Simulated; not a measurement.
# Soft modes of Sb

Sb, cubic, space group Pm3̄m (No. 221), a = 3.043 Å. Frequencies computed with LDA by density-functional perturbation theory on 4 × 4 × 4 wavevectors (a plane-wave cutoff of 980 eV and 12 × 12 × 12 k-points).

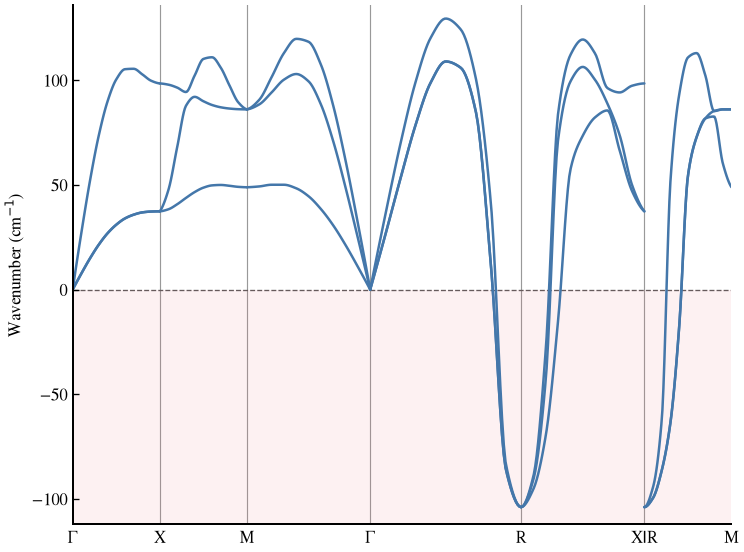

Imaginary frequencies are drawn below zero, as usual. Three branches dip below zero; the softest mode has 104i cm⁻¹, at R. A static lattice of this kind isn't a minimum of the energy with LDA: displacing the atoms along the softest mode lowers it. Interpolated over the whole Brillouin zone, roughly 2 % of the modes are imaginary. Whether the structure survives at higher temperature isn't settled by this: that takes anharmonic calculations.

This is not the usual form of Sb, which has the space group R3̄m.

Measured cost: 2 min on 4 threads of Arm Neoverse V1, shared host (DFPT phonons, LDA, Sb, 1 atom, k-mesh 12×12×12, cutoff 979.6 eV, q-mesh 4×4×4).
